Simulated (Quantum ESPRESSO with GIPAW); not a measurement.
# ¹⁹F powder pattern of (NH₄)₂TiF₆ at rest

(NH₄)₂TiF₆, monoclinic, space group C2/m (No. 12). GIPAW with PBEsol, as programmed for Quantum ESPRESSO, gave the shielding tensors, after the atoms had been relaxed in the given cell. A straight line, fitted to 5 measured shifts of other solids with a scatter of 5.3 ppm, turns shielding into shift; the zero is CFCl₃. The plot shows what one of the F sites, F(2), would give in a powder that doesn't spin, from the shielding tensor alone; couplings to other nuclei are left out, and 4.1 ppm of broadening is added. The tensor is scaled by the slope of the line, as the shift is.

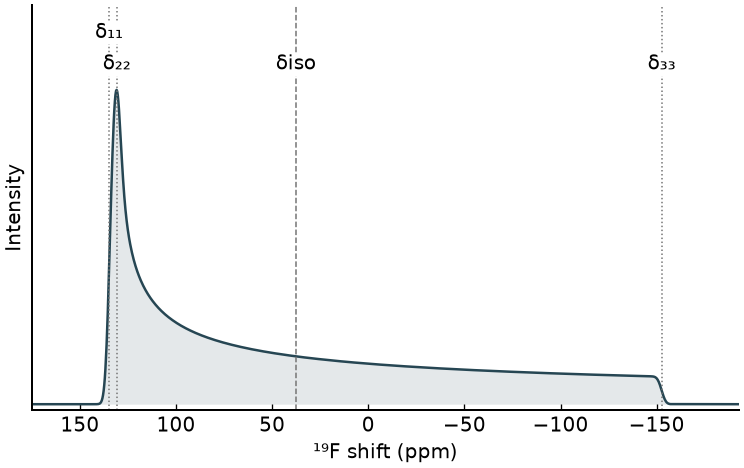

## Read from the plot

1. At which shifts do the tensor's principal values lie?
2. Where would the line stand under fast magic-angle spinning?
3. How large is the span?

## Answers

1. 134.8, 130.8 and −152.6 ppm: the two ends and the peak between them.
2. At their mean, 37.7 ppm.
3. 287.4 ppm.

F(2) has one Ti at 1.88 Å. The most shielded direction (δ₃₃) points along the short bond to Ti. The structure is taken as given: this run doesn't tell whether it is the form that the compound takes at room conditions.

Values given without a source come from calculations.

Measured cost of this study's runs, whether or not they are used above (PBEsol, TiH8N2F6, 17 atoms, k-mesh 4×4×4, cutoff 60 Ry), all on 4 MPI ranks of Arm Neoverse V1, shared host:

| program | run | wall time |
| --- | --- | --- |
| Quantum ESPRESSO's pw.x | SCF | 83 s |
| Quantum ESPRESSO's gipaw.x | NMR shieldings | 21 min |

Each time is that of one step. Some steps read the files of earlier runs, which need not all be listed here.

[This study's Quantum ESPRESSO runs used a patched development version (8.0dev).]
